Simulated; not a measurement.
The system is GdBi2Rh2, space group I4/mmm.

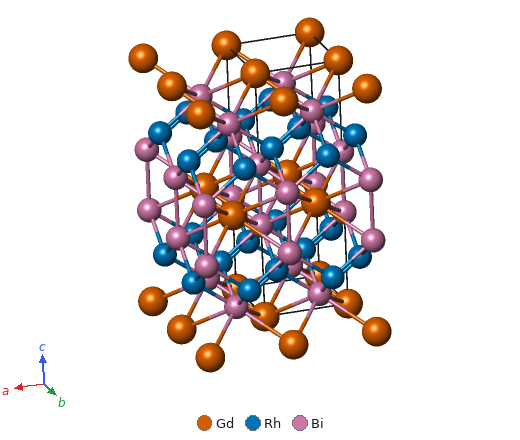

The structure (gadolinium orange, rhodium blue, bismuth pink). 2×2×1 conventional cells are drawn. Some periodic images of atoms are drawn too.

```
Gd Rh Bi
1.0
    -2.16387    2.16387    6.38017
     2.16387   -2.16387    6.38017
     2.16387    2.16387   -6.38017
Gd Rh Bi
1 2 2
Direct
  0.00000 0.00000 0.00000
  0.75000 0.25000 0.50000
  0.25000 0.75000 0.50000
  0.62443 0.62443 0.00000
  0.37557 0.37557 0.00000
```

Computed with an electronic-structure code: PBE; plane-wave spin-polarised DFT, collinear, default PAW files, self-consistent single point. Run with cutoff 420 eV, 12×12×12 k-mesh, Fermi-Dirac occupations, smearing width 0.1 eV, search for lower states off, initial order ferro +, supercell matrix ([1, 0, 0], [0, 1, 0], [0, 0, 1]), starting moments 7 0 0 0 0 μB. The run is spin-polarised. Functional: PBE. The program's own search for lower states was off in the run that this rests on. Without a U the 4f levels lie too near the Fermi level, which distorts moments, couplings and any orbital moment. The 4f shell is half filled, so it carries no orbital moment to first order.

Q: Give the site moment at this level of theory.

By Hund's rule a half-filled 4f shell holds seven parallel spins, so Gd carries about 7 μB. The site moments add up to 7.10 μB, near the cell's 7.26 μB; the rest lies between the atoms. Symmetry leaves 3 kinds of site among the 5 atoms, and equivalent atoms carry values of equal size. Of the site moment by atom, the largest in size is 6.94 μB, on Gd1.

Site moment by atom:

| atom | site moment (μB) |
| --- | --- |
| Gd1 | 6.94 |
| Rh2 | 0.08 |
| Rh3 | 0.08 |
| Bi4 | 0.00 |
| Bi5 | 0.00 |

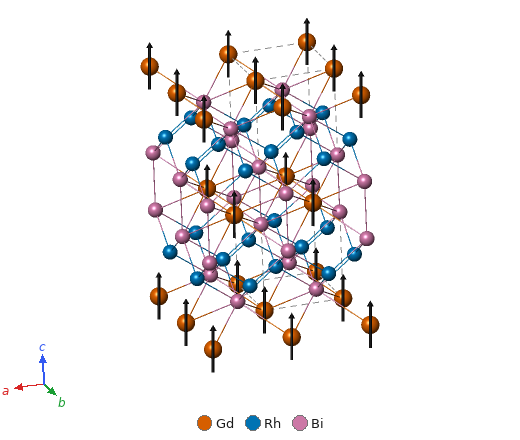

Site moment as arrows, the longest 6.94 μB. Up and down stand for the sign. Arrows give size and sign along the axis of quantisation, drawn up and down the page. 2×2×1 conventional cells are drawn.

Cost of the run (SCF, PBE, spin-polarised, GdBi2Rh2, 5 atoms, k-mesh 12×12×12, cutoff 420 eV): 2.3 min of wall time on 2 threads of Arm Neoverse V2, shared host.

[Logs and program files are shortened in this print: banners, set-up blocks, solver, clock and traceback lines can be left out without a mark of their own.]

[Logs are printed without paths, hosts, clocks, repeated set-up lines and the standing remarks that a program may print on its own settings, such as how far it seeks lower states.]

[Hosts, paths, dates, database ids (printed as entryN), source tags and the programs' standing remarks are cut or masked in the printed files.]

[Where a cell is said to come from a database of computed structures, the database is the Materials Project.]
